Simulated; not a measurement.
La₅HgBr₃: single-point calculation

System: La₅HgBr₃ (P-62m, 9 atoms in the cell).
Method: DFT, PBE, plane waves, PAW, Ueff = 8 eV on La f, no spin polarisation.

The structure was made by a generator, so it may or may not be a known phase. Figures and captions count atoms from 1; the log counts them from 0 in places.

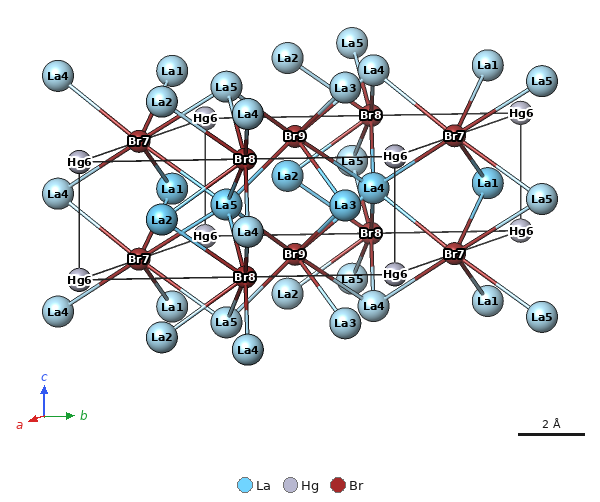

Figure 1. The input geometry (ball-and-stick view of the cell of the calculation, seen slightly off an axis; neighbours outside the cell are drawn fainter; atoms are numbered from 1 in the order of the input).

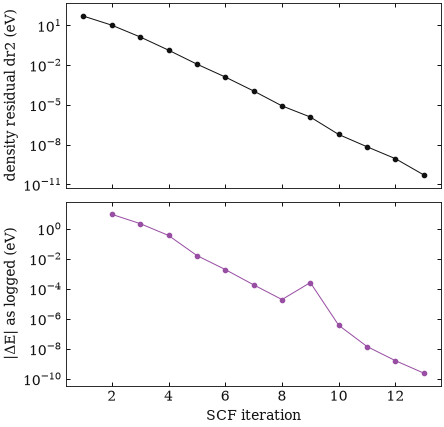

Figure 2. Convergence of the self-consistent field: density residual dr2 and size of the energy change against the SCF iteration. The residual falls at every step.

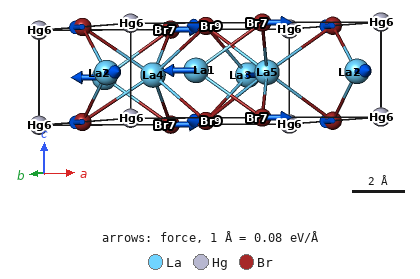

Figure 3. Forces on the atoms as blue arrows (ball-and-stick view of the cell of the calculation, seen at an oblique angle; atoms are numbered from 1 in the order of the input). The largest act on La1, La2, La3 (0.11 eV/Å); all 3 Br atoms (0.10 eV/Å). The geometry is not a stationary point of this energy.

The input that produced these results follows, with the program's output.

### The input
```yaml
crystal:
  lattice:
    - [9.7512168917, 1.0e-10, 0.0]
    - [-4.8756084459, 8.444801546, 0.0]
    - [0.0, 0.0, 3.657925633]
  atoms:
    - { symbol: La, position: [0.2614475643, 0.0, 0.5] }
    - { symbol: La, position: [0.0, 0.2614475643, 0.5] }
    - { symbol: La, position: [0.7385524357, 0.7385524357, 0.5] }
    - { symbol: La, position: [0.3333333333, 0.6666666667, 0.5] }
    - { symbol: La, position: [0.6666666667, 0.3333333333, 0.5] }
    - { symbol: Hg, position: [0.0, 0.0, 0.0] }
    - { symbol: Br, position: [0.5258718866, 0.0, 0.0] }
    - { symbol: Br, position: [0.0, 0.5258718866, 0.0] }
    - { symbol: Br, position: [0.4741281134, 0.4741281134, 0.0] }
basis:
  ecutwfc: 420
kpoints:
  mp_grid: { grid: [6, 6, 10] }
hamiltonian:
  xc: pbe
  hubbard: { sites: [{ species: La, l: f, u_eff: 8.0 }], double_counting: fll }
scf:
  occupations: { method: gaussian, width: 0.1 }
output:
  forces: true
  eigenvalues: true
  stress: true
accuracy: high
```

Run as:
```bash
dft run input.yaml --threads 1 --pin off --max-ram 2560MiB --backend cpu --events-out ev --progress --plain --runs-dir out
```

### The program's output
```
La: projections on atomic orbitals take those of the free atom [Kr 4d10] 4f0 5s2 5p6 5d1 6s2, of charge +0.00 (hamiltonian.pseudopotentials.projection_atoms); the dataset's partial waves leave at most 1.9e-5 of an orbital's norm unspanned inside its sphere
Hg: projections on atomic orbitals take those of the free atom [Kr 4d10 4f14] 5s2 5p6 5d10 6s2, of charge +0.00 (hamiltonian.pseudopotentials.projection_atoms); the dataset's partial waves leave at most 1.0e-4 of an orbital's norm unspanned inside its sphere
Br: projections on atomic orbitals take those of the free atom [Ar 3d10] 4s2 4p5, of charge +0.00 (hamiltonian.pseudopotentials.projection_atoms); the dataset's partial waves leave at most 2.8e-6 of an orbital's norm unspanned inside its sphere
Engine: dft, aarch64-unknown-linux-gnu
Pseudopotentials: kind: paw
Pseudopotential: La, paw, valence charge 11, recommended cutoff 420 eV (normal), La.paw
Pseudopotential: Hg, paw, valence charge 20, recommended cutoff 420 eV (normal), Hg.paw
Pseudopotential: Br, paw, valence charge 7, recommended cutoff 420 eV (normal), Br.paw
Functional definition: PBE
  parameter kappa = 0.804
  parameter beta = 0.06672455060314922
  exchange = pbe_x(kappa = kappa, mu = beta*pi^2/3)
  correlation = pbe_c(beta = beta)
Crystal: 9 atoms, lattice volume = 301.220 Å³
Basis set: ecut = 420 eV, 5941 PW (Γ), exchange–correlation on 150×150×60 points (8 copies of the dense FFT grid, shifted against one another)
Bands: 58, of which v1, the nominal top of the filled ones, is band 48 counted from 1 (47 counted from 0)
Symmetry: 12 space group operations
Space group: P-62m (ITA 189), of the structure as read, at distance tolerance 6.7e-5 Å
k-points: 42 of 360 (time reversal used)
Non-local potential: La, projectors of the file, l = 0: 3, l = 1: 2, l = 2: 2, l = 3: 3
Non-local potential: Hg, projectors of the file, l = 0: 3, l = 1: 2, l = 2: 2, l = 3: 1
Non-local potential: Br, projectors of the file, l = 0: 2, l = 1: 2, l = 2: 2
PAW form: soft (Blöchl's): semilocal exchange-correlation on the pseudo side does not see the compensation charge
PAW one-centre angular grid: La, 590 points (default); XC on 64 Gauss nodes
PAW one-centre angular grid: Hg, 590 points (default); XC on 64 Gauss nodes
PAW one-centre angular grid: Br, 110 points (default); XC on 64 Gauss nodes
Initial density: superposition of atomic densities (chi_scale 0.1, normalization cell, long waves of neutral atoms under a Hubbard term (reshape's long-wave potential 0.10 eV rms, cloud 3.39 Å wide))
Initial wavefunctions: pseudopotential atomic-orbital guess
Functional: x = pbe(κ = 0.804, μ = 0.2195149727645171), c = pbe(β = 0.06672455060314922)
SCF iter   1: F=—  HF=-53428.217558 eV  |F-HF|=—  |Δ(HF+E_count)|=         —  Δρ=7.41e-2  dr2=4.98e1  ethr=3.10e-3  ⟨swp⟩=8.6  Hψ=12056  notcnv=0
preconditioner: auto → Kerker (q_TF=auto, 2.255 Å⁻¹)  [metal: Δε(μ)=0.003 eV  Ē_g=5.080 eV  σ=0.100 eV  W_gap=0.02  n_scr=62 (ndim 8)  ℏωp=14.8 eV  f_vac=0.000  D(μ)=9.73/eV (n_scr^D=74)]
SCF iter   2: F=—  HF=-53419.006661 eV  |F-HF|=—  |Δ(HF+E_count)|=    9.21e0  Δρ=2.76e-2  dr2=1.03e1  ethr=3.10e-3  ⟨swp⟩=4.3  Hψ=6386  notcnv=0  defer=73
SCF iter   3: F=—  HF=-53416.791951 eV  |F-HF|=—  |Δ(HF+E_count)|=    2.21e0  Δρ=1.03e-2  dr2=1.33e0  ethr=3.10e-3  ⟨swp⟩=4.3  Hψ=4485  notcnv=0  defer=75
SCF iter   4: F=—  HF=-53416.431493 eV  |F-HF|=—  |Δ(HF+E_count)|=   3.60e-1  Δρ=3.99e-3  dr2=1.34e-1  ethr=1.39e-3  ⟨swp⟩=3.8  Hψ=4129  notcnv=0  defer=75
SCF iter   5: F=—  HF=-53416.414944 eV  |F-HF|=—  |Δ(HF+E_count)|=   1.65e-2  Δρ=1.38e-3  dr2=1.18e-2  ethr=1.40e-4  ⟨swp⟩=2.3  Hψ=3529  notcnv=0  defer=76
SCF iter   6: F=—  HF=-53416.416875 eV  |F-HF|=—  |Δ(HF+E_count)|=   1.93e-3  Δρ=4.04e-4  dr2=1.26e-3  ethr=1.22e-5  ⟨swp⟩=2.1  Hψ=3584  notcnv=0  defer=76
SCF iter   7: F=—  HF=-53416.417059 eV  |F-HF|=—  |Δ(HF+E_count)|=   1.84e-4  Δρ=1.45e-4  dr2=1.11e-4  ethr=1.31e-6  ⟨swp⟩=2.0  Hψ=3874  notcnv=0  defer=75
SCF iter   8: F=—  HF=-53416.417078 eV  |F-HF|=—  |Δ(HF+E_count)|=   1.92e-5  Δρ=3.99e-5  dr2=8.33e-6  ethr=1.16e-7  ⟨swp⟩=2.1  Hψ=4325  notcnv=0  defer=75
SCF iter   9: F=—  HF=-53416.416818 eV  |F-HF|=—  |Δ(HF+E_count)|=   2.60e-4  Δρ=1.31e-5  dr2=1.20e-6  ethr=8.67e-9  ⟨swp⟩=2.3  Hψ=3401  notcnv=0  defer=75
iter 10 met the thresholds in force, and the SCF goes on for the forces or the stress (scf.convergence.dr2_threshold)
SCF iter  10: F=-53416.416819 eV  HF=-53416.416819 eV  |F-HF|=4.74e-9  |Δ(HF+E_count)|=   3.72e-7  Δρ=3.30e-6  dr2=5.77e-8  ethr=1.04e-10  ⟨swp⟩=16.4  Hψ=16812  notcnv=0
SCF iter  11: F=—  HF=-53416.416819 eV  |F-HF|=—  |Δ(HF+E_count)|=   1.42e-8  Δρ=9.77e-7  dr2=6.81e-9  ethr=6.01e-11  ⟨swp⟩=2.0  Hψ=3072  notcnv=0
SCF iter  12: F=—  HF=-53416.416819 eV  |F-HF|=—  |Δ(HF+E_count)|=   1.62e-9  Δρ=3.47e-7  dr2=8.62e-10  ethr=7.09e-12  ⟨swp⟩=2.0  Hψ=3072  notcnv=0
SCF iter  13: F=-53416.416819 eV  HF=-53416.416819 eV  |F-HF|=1.46e-11  |Δ(HF+E_count)|=  2.40e-10  Δρ=9.06e-8  dr2=5.13e-11  ethr=1.00e-12  ⟨swp⟩=4.0  Hψ=11520  notcnv=0
SCF 1 converged in 13 iterations: F = -53416.416819 eV  dr2 = 5.13e-11
  greatest PAW one-centre occupation: 1.000 electrons in one spin orbital (limit 2), on the Hg atom at site 5 (counted from 0), in its partial waves of l = 0
SCF converged after 13 iterations
Free energy (F): -53416.416819 eV
Harris-Foulkes:  -53416.416819 eV  (|F-HF|=1.46e-11)
Internal energy: -53416.364086 eV  (E = F + TS)
E sigma→0 (E₀):  -53416.390452 eV
Entropy (-TS):   -0.052732 eV (-5.859 meV/atom)
Fermi energy:    10.070466 eV
--- Per-component energies (eV) ---
  E_band       = -787.892752
  E_kinetic    = 1974.924368
  E_local      = -6782.003334  (includes V_loc(G=0)·N_el)
  E_nonlocal   = 741.701357
  E_hartree    = 2687.016734
  E_xc         = -1713.897030
  E_vxc        = -1315.471207  (∫ρ·V_xc dr)
  E_hubbard    = 0.673144  (on-site DFT+U / exact-exchange correction)
  E_vhub       = 0.671157  (the Hubbard potential's part of the band-sum identity)
  E_paw        = -43755.534070  (= ΣΔE_a)
  E_vpaw       = -781.749382  (= ΣTr[D̂ρ^β])
  E_aug_tail   = 0.000924  (compensation charges beyond the density's cutoff)
  E_ewald      = -6569.246178
  E_smearing   = -0.052732  (= −TS)
  E_closure    = 0.000000  (closes the sum)
  Σ components = -53416.416819   (vs F -53416.416819, Δ=0.00e0)
--- Forces (eV/Å), atoms counted from 1 ---
  atom   1  La    -0.10602771    -0.00000000    -0.00000000
  atom   2  La     0.05301385    -0.09182269    -0.00000000
  atom   3  La     0.05301385     0.09182269    -0.00000000
  atom   4  La    -0.00000000    -0.00000000     0.00000000
  atom   5  La    -0.00000000     0.00000000     0.00000000
  atom   6  Hg     0.00000000     0.00000000     0.00000000
  atom   7  Br     0.09537005     0.00000000    -0.00000000
  atom   8  Br    -0.04768503     0.08259289     0.00000000
  atom   9  Br    -0.04768503    -0.08259289     0.00000000
  max |Σ_I F_I| component: 9.71e-17 eV/Å
--- Stress (GPa, compression-positive) ---
        1.327331       0.000000      -0.000000
        0.000000       1.327331      -0.000000
       -0.000000      -0.000000       1.724819
  P = ⅓ Tr σ = 1.4598 GPa (14.598 kbar)
--- Band table (eV; the first three rows and the last of 42) ---
  k-point 0: bands = ["-105.5057", "-53.9200", "-53.9169", "-53.9169", "-23.7904", "-23.7820", "-23.4263", "-23.4263", "-23.4246", "-8.1301", "-8.1301", "-7.6927", "-7.6364", "-7.6364", "-7.0956", "-7.0956", "-7.0859", "-6.9748", "-6.9617", "-6.9542", "-6.9542", "-6.6222", "-6.6222", "-6.6116", "-6.4597", "-6.2003", "-6.2003", "2.2797", "2.6331", "2.6331", "2.6665", "2.6665", "4.0009", "4.4757", "4.6932", "4.6932", "4.8742", "4.8742", "5.2168", "6.0321", "6.0321", "6.1825", "8.5728", "8.9749", "8.9749", "9.4340", "9.5005", "9.7371", "9.7660", "9.7660", "10.4008", "10.4008", "10.7885", "10.7885", "11.6306", "12.2011", "12.2011", "12.2857"]
  k-point 1: bands = ["-105.5056", "-53.9203", "-53.9169", "-53.9169", "-23.7823", "-23.7739", "-23.4182", "-23.4182", "-23.4163", "-8.0910", "-8.0910", "-7.6760", "-7.6234", "-7.6234", "-7.0917", "-7.0861", "-7.0861", "-7.0805", "-7.0515", "-6.9460", "-6.9460", "-6.7335", "-6.7316", "-6.7316", "-6.3796", "-6.1990", "-6.1990", "2.3456", "2.6204", "2.6204", "2.6638", "2.6638", "4.1001", "4.5633", "4.7532", "4.7532", "4.8496", "4.8496", "5.1481", "5.7650", "5.7650", "5.9449", "8.8662", "9.1049", "9.1049", "9.5716", "9.7380", "9.9541", "9.9541", "10.0229", "10.4209", "10.4209", "10.7518", "10.7518", "11.6381", "11.7907", "11.7907", "12.0921"]
  k-point 2: bands = ["-105.5054", "-53.9211", "-53.9168", "-53.9168", "-23.7610", "-23.7528", "-23.3969", "-23.3969", "-23.3948", "-7.9822", "-7.9822", "-7.6868", "-7.5889", "-7.5889", "-7.2934", "-7.2801", "-7.0826", "-7.0826", "-7.0495", "-6.9804", "-6.9666", "-6.9666", "-6.9193", "-6.9193", "-6.2857", "-6.2270", "-6.2270", "2.5174", "2.5794", "2.5794", "2.6652", "2.6652", "4.3529", "4.6101", "4.7522", "4.7522", "4.9040", "4.9040", "5.1044", "5.2015", "5.2015", "5.5068", "9.3305", "9.3305", "9.5287", "10.0066", "10.0316", "10.0316", "10.2499", "10.4657", "10.4657", "10.7117", "11.0381", "11.0381", "11.3081", "11.3081", "11.7334", "11.7898"]
  k-point 41: bands = ["-105.5049", "-53.9231", "-53.9166", "-53.9166", "-23.7026", "-23.7026", "-23.3479", "-23.3386", "-23.3386", "-8.0214", "-8.0214", "-7.6807", "-7.5633", "-7.5633", "-7.5491", "-7.5288", "-7.5288", "-7.5225", "-7.0654", "-7.0654", "-6.9827", "-6.8715", "-6.8715", "-6.8226", "-6.4513", "-6.3232", "-6.3232", "2.4993", "2.4993", "2.6356", "2.6356", "2.9288", "4.0039", "4.0039", "4.0504", "4.5753", "4.7217", "4.7217", "4.8556", "5.1687", "5.1687", "6.0144", "8.7707", "9.6347", "9.6347", "9.8592", "10.0269", "10.0269", "10.3107", "10.4602", "10.5458", "10.6308", "10.6308", "10.7504", "10.7504", "11.5506", "11.5506", "12.2153"]
Occupation matrices written to [file]
```

### Results in brief

```csv
quantity,value
outcome,converged
space group (tolerance 0.01 Å),P-62m (189)
electrons treated,96
free energy,−53416.4168 eV
Fermi energy,10.070 eV
gap on the k-point mesh,none (metallic)
pressure,1.46 GPa
largest force (length of the vector),0.106 eV/Å
hardware,"1 thread of Arm Neoverse V2, 24 GiB of memory available, shared host"
wall time,2.1 min
peak memory,1.5 GiB
```

### Remarks

Settings chosen away from the usual ones: accuracy set to high; hamiltonian.hubbard set to {"sites": [{"species": "La", "l": "f", "u_eff": 8.0}], "double_counting": "fll"}. Spin–orbit coupling is left out, which matters for Hg.
